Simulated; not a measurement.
# The crystal structure of Cs₃Bi₂Cl₉

Cs₃Bi₂Cl₉, trigonal, space group P3̄m1 (No. 164), with a = 7.339 Å and c = 9.174 Å. Cell and atoms were relaxed with LDA.

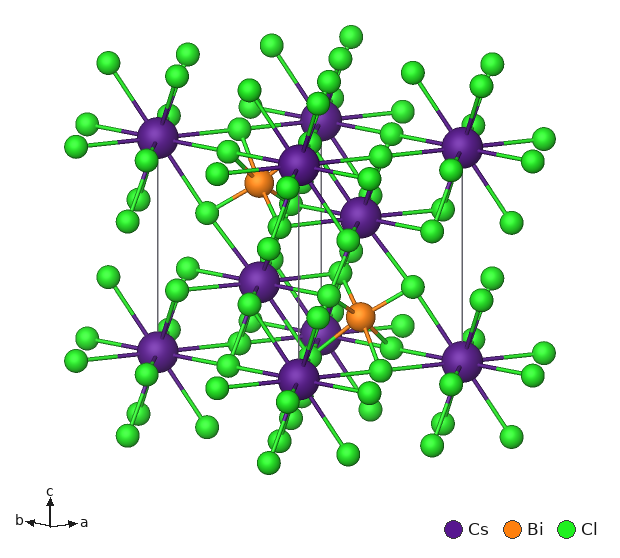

Atoms beyond the cell are drawn where they complete the neighbours of those inside.

## Questions

1. By how many Cl atoms is Cs surrounded, and in which shape?
2. By how many Cl atoms is Bi surrounded, and in which shape?

## Answers

1. Twelve Cl, at the corners of a cuboctahedron, 3.63–3.78 Å away.
2. Six Cl, at the corners of a distorted octahedron, three at 2.57 Å and three at 2.77 Å.

The structure is taken as given: this run doesn't tell whether it is the form that the compound takes at room conditions.

The run (cell relaxation, LDA, Cs3Bi2Cl9, 14 atoms, k-mesh 4×4×3, cutoff 420 eV) took 3.3 min on 1 thread of Intel Xeon Platinum 8488C (Sapphire Rapids), shared host.
